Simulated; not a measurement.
**Run report: BP, geometry relaxation**

BP (2 atoms in the cell), computed with DFT, PBE, plane-wave PAW, default files, scalar-relativistic, frozen cores, no spin polarisation.

It belongs to a series of runs on one base structure; here: z stretched by +3 %, ions relaxed. Figures and captions count atoms from 1; the log counts them from 0 in places.

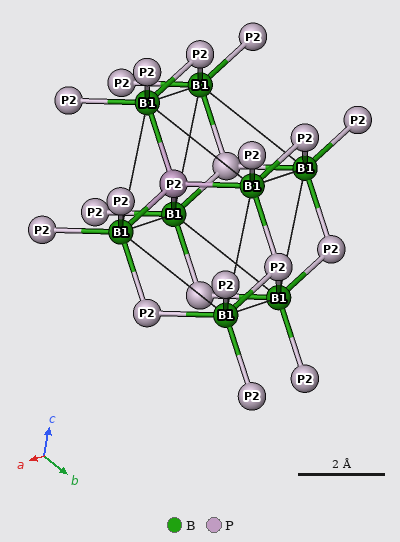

Fig. 1: The structure as given in the input (ball-and-stick view of the reduced cell, seen slightly off an axis; neighbours outside the cell are drawn fainter; atoms are numbered from 1 in the order of the input). Near neighbours in the crystal (not all of them lie inside the picture): B has 4 P at 1.98 Å; P has 4 B at 1.98 Å.

### Key numbers

| quantity | value |
| --- | --- |
| outcome | converged |
| space group (tolerance 0.01 Å) | I-4m2 (119) |
| electrons treated | 8 |
| free energy | −912.4296 eV |
| Fermi energy | 9.494 eV |
| gap on the k-point mesh | 1.08 eV |
| pressure | −3.53 GPa |
| final volume | 24.06 Å³ |
| field gradient V_zz (10²¹ V/m²) | B 0.0308, P 0.18 |
| largest force (length of the vector), held atoms and coordinates included | under 0.001 eV/Å |
| hardware | 1 thread of Intel Xeon @ 2.50GHz (Skylake/Cascade Lake), 189 GiB of memory available, shared host |
| wall time | 37 s |
| peak memory | 0.43 GiB |

### Notes

The input already met the tolerances, so nothing moved. The program warns: the SCF threshold is looser than advised for the printed stress.

### Remarks

The program warns: the SCF threshold is looser than advised for the printed stress.

### Input
```yaml
crystal:
  lattice:
    - [0.0, 2.269, 2.33707]
    - [2.269, 0.0, 2.33707]
    - [2.269, 2.269, 0.0]
  atoms:
    - { symbol: B, position: [0.0, 0.0, 0.0] }
    - { symbol: P, position: [0.25, 0.25, 0.25] }
kpoints:
  mp_grid: { grid: [16, 16, 16] }
scf:
  occupations: { method: fermi_dirac, width: 0.02 }
hamiltonian:
  xc: pbe
  pseudopotentials: { kind: paw, frozen_core: stored }
output:
  forces: true
  stress: true
  populations: true
  efg: { quadrupole_moments_barn: { B: 0.04059 } }
relax:
  f_tol: 0.02
  max_steps: 60
```

Run as:
```bash
dft run input.yaml --threads 1 --pin off --max-ram 3072MiB --backend cpu --events-out ev --progress --plain --runs-dir out
```

### The program's output
```
Warning: output.stress: scf.convergence.dr2_threshold = 1e-7 eV (the SCF's general default) is looser than the 2e-10 eV advised for a printed stress (1e-10 eV for each atom of the cell: 2). What an SCF threshold leaves in a stress goes as its square root, and in the free energy as the threshold itself, and one threshold admits the most on a small cell: of the crystals measured, under no hybrid functional and no lock of the moments, on runs that ended without the residual-converged pass, on stresses that held no estimate of that error, the worst erred by over 100 MPa in a component at 1e-7 eV an atom and by under 5 at 1e-10. Every solve of this run answers to scf.convergence.dr2_threshold, and the tensor of one is reported: a single SCF on the reported geometry and on this run's grids (its basis.xc_grid and basis.ecutrho_ratio typed), with scf.convergence.dr2_threshold at 2e-10 eV or tighter, prints it and tightens no other solve. Else set scf.convergence.dr2_threshold to 2e-10 eV or tighter. The threshold is an SCF's pass mark: one that does not reach it within its budget of iterations ends unconverged, or closes short of it on a stop that the run arms, and scf.convergence.dr2_threshold's page says what that costs each kind of run
Engine: dft, x86_64-unknown-linux-gnu
Pseudopotentials: kind: paw
Pseudopotential: B, paw, valence charge 3, recommended cutoff 420 eV (normal), B.paw
Pseudopotential: P, paw, valence charge 5, recommended cutoff 420 eV (normal), P.paw
Functional definition: PBE
  parameter kappa = 0.804
  parameter beta = 0.06672455060314922
  exchange = pbe_x(kappa = kappa, mu = beta*pi^2/3)
  correlation = pbe_c(beta = beta)
Crystal: 2 atoms, lattice volume = 24.064 Å³
Basis set: ecut = 420 eV, 475 PW (Γ), exchange–correlation on 48×48×48 points (8 copies of the dense FFT grid, shifted against one another)
Bands: 8, of which v1, the nominal top of the filled ones, is band 4 counted from 1 (3 counted from 0)
Symmetry: 8 space group operations
Space group: I-4m2 (ITA 119), of the structure as read, at distance tolerance 2.9e-5 Å
k-points: 349 of 4096 (time reversal used)
Non-local potential: B, projectors of the file, l = 0: 2, l = 1: 2, l = 2: 1
Non-local potential: P, projectors of the file, l = 0: 2, l = 1: 2, l = 2: 2
PAW form: soft (Blöchl's): semilocal exchange-correlation on the pseudo side does not see the compensation charge
PAW one-centre angular grid: B, 110 points (default); XC on 64 Gauss nodes
PAW one-centre angular grid: P, 110 points (default); XC on 64 Gauss nodes
Initial density: superposition of atomic densities (neutral atoms: chi_scale 0, normalization atom), corrected by the library's trained network
Initial wavefunctions: pseudopotential atomic-orbital guess
Functional: x = pbe(κ = 0.804, μ = 0.2195149727645171), c = pbe(β = 0.06672455060314922)
SCF iter   1: F=—  HF=-912.429506 eV  |F-HF|=—  |Δ(HF+E_count)|=         —  Δρ=1.53e-3  dr2=5.33e-4  ethr=1.77e-3  ⟨swp⟩=6.2  Hψ=26285  notcnv=0
preconditioner: auto → none  [insulator: Δε(μ)=1.077 eV  Ē_g=12.573 eV  σ=0.020 eV  W_gap=1.00  n_scr=0 (ndim 8)  ℏωp=21.4 eV  f_vac=0.000  D(μ)=0.00/eV (n_scr^D=0)  ε∞_Penn≈3.9]
SCF iter   2: F=—  HF=-912.429586 eV  |F-HF|=—  |Δ(HF+E_count)|=   8.00e-5  Δρ=8.97e-4  dr2=2.02e-4  ethr=6.67e-6  ⟨swp⟩=2.1  Hψ=7236  notcnv=0
SCF iter   3: F=—  HF=-912.429542 eV  |F-HF|=—  |Δ(HF+E_count)|=   4.47e-5  Δρ=4.08e-4  dr2=2.08e-5  ethr=2.53e-6  ⟨swp⟩=2.0  Hψ=3911  notcnv=0
SCF iter   4: F=—  HF=-912.429561 eV  |F-HF|=—  |Δ(HF+E_count)|=   1.99e-5  Δρ=1.47e-4  dr2=6.76e-6  ethr=2.60e-7  ⟨swp⟩=2.0  Hψ=4181  notcnv=0
SCF iter   5: F=—  HF=-912.429560 eV  |F-HF|=—  |Δ(HF+E_count)|=   1.70e-6  Δρ=4.80e-5  dr2=7.23e-7  ethr=8.45e-8  ⟨swp⟩=2.0  Hψ=3769  notcnv=0
SCF iter   6: F=-912.429559 eV  HF=-912.429560 eV  |F-HF|=4.00e-8  |Δ(HF+E_count)|=   1.90e-7  Δρ=1.32e-5  dr2=5.49e-8  ethr=1.25e-9  ⟨swp⟩=3.0  Hψ=10647  notcnv=0
SCF 1 converged in 6 iterations: F = -912.429559 eV  dr2 = 5.49e-8
  greatest PAW one-centre occupation: 0.773 electrons in one spin orbital (limit 2), on the P atom at site 1 (counted from 0), in its partial waves of l = 0
relax step   1: F+E_penalty+E_count = -912.42955949 eV  Δ(F+E_penalty+E_count) = +0.000e0 eV  max|allowed force component| = 2.151e-16 eV/Å  Δτ_max = 0.0000 Å  (6 SCF iters, accepted)
```

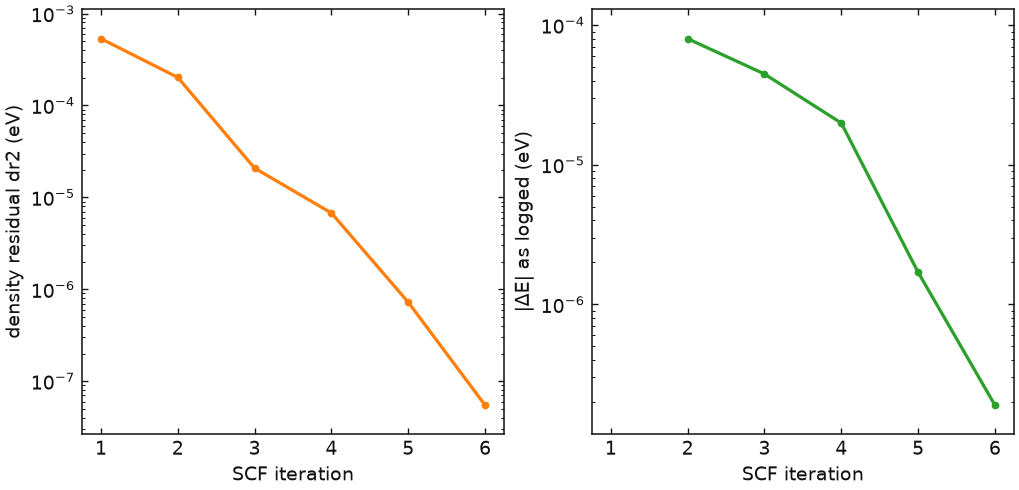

Fig. 2: Convergence of the self-consistent field: density residual dr2 and size of the energy change against the SCF iteration. The residual falls at every step.

```
NSCF: frozen V_eff on 349 k-points
the band table was solved once a step of the walk had ended and its energy, with any forces and stress, was formed, with the checks that follow a solve (25117 applications of the Hamiltonian). They found nothing against the state; the energy, forces and stress were not computed again (output.eigenvalues in the input reference)
SCF converged after 6 iterations
Free energy (F): -912.429559 eV
Harris-Foulkes:  -912.429560 eV  (|F-HF|=4.00e-8)
Internal energy: -912.429559 eV  (E = F + TS)
E sigma→0 (E₀):  -912.429559 eV
Fermi energy:    9.493617 eV
--- Per-component energies (eV) ---
  E_band       = 19.920020
  E_kinetic    = 120.231304
  E_local      = -69.933633  (includes V_loc(G=0)·N_el)
  E_nonlocal   = 44.844078
  E_hartree    = 17.402028
  E_xc         = -94.360046
  E_vxc        = -99.882054  (∫ρ·V_xc dr)
  E_paw        = -647.887484  (= ΣΔE_a)
  E_vpaw       = -10.144032  (= ΣTr[D̂ρ^β])
  E_aug_tail   = 0.000000  (compensation charges beyond the density's cutoff)
  E_ewald      = -282.725806
  E_smearing   = -0.000000  (= −TS)
  E_closure    = -0.000000  (closes the sum)
  Σ components = -912.429559   (vs F -912.429559, Δ=0.00e0)
--- Forces (eV/Å), atoms counted from 1 ---
  atom   1  B      0.00000000     0.00000000    -0.00000000
  atom   2  P     -0.00000000     0.00000000     0.00000000
  max |Σ_I F_I| component: 2.36e-16 eV/Å
--- Stress (GPa, compression-positive) ---
       -0.852786      -0.000000      -0.000000
       -0.000000      -0.852786       0.000000
        0.000000       0.000000      -8.871309
  P = ⅓ Tr σ = -3.5256 GPa (-35.256 kbar)
--- PAW observables at the nuclei: V_zz in 10²¹ V/m², potentials from the cell's mean, atoms counted from 1 ---
  atom   1  B  V_zz =    +0.030808   η = 0.0000   by run symmetry: allowed   C_q = +0.0302 MHz
            electrostatic potential = -325.496503 V   contact ρ = none
  atom   2  P  V_zz =    +0.181143   η = 0.0000   by run symmetry: allowed
            electrostatic potential = -1495.060435 V   contact ρ = none
--- Band table (eV; the first three rows and the last of 349) ---
  k-point 0: bands = ["-6.3297", "8.6695", "8.9650", "8.9650", "12.1779", "12.1779", "12.3426", "15.7765"]
  k-point 1: bands = ["-6.2609", "8.2561", "8.6817", "8.8465", "12.3486", "12.3535", "12.5521", "15.9974"]
  k-point 2: bands = ["-6.0555", "7.0381", "8.3443", "8.5636", "12.6238", "12.7650", "12.9352", "16.6129"]
  k-point 348: bands = ["-1.8132", "0.2670", "5.0617", "5.0617", "10.4755", "10.8269", "20.6742", "20.6742"]
--- Relaxed structure (1 steps of the walk, 1 accepted, 0 SCFs on fresh bases) ---
  F+E_penalty+E_count = -912.42955949 eV   max|allowed force component| = 2.151e-16 eV/Å
  atoms:
    - { symbol: B, position: [0.0, 0.0, 0.0] }
    - { symbol: P, position: [0.25, 0.25, 0.25] }
--- Löwdin populations: 2 sites ---
  site symbol       q [e]
     0      B      3.6622
     1      P      4.2768
  spilling = 0.007626 (of n_electrons = 8.000000)
```

### File populations.tsv
```
# site	symbol	l	j	q
# orbitals = lowdin
# n_electrons = 8.000000
# spilling = 0.007626
0	B	0_2S	-	0.906167
0	B	1_2P	-	2.756056
1	P	0_3S	-	1.139783
1	P	1_3P	-	3.136985
```

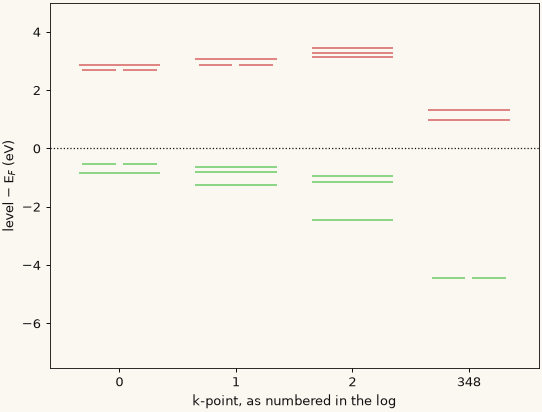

Fig. 3: Kohn–Sham levels near the Fermi level (dotted) at the few k-points that the log prints; levels within 0.02 eV of each other stand side by side. Among these points the highest filled and lowest empty levels are 1.51 eV apart; the gap on the full mesh, 1.08 eV, has an edge at a point that isn't printed.
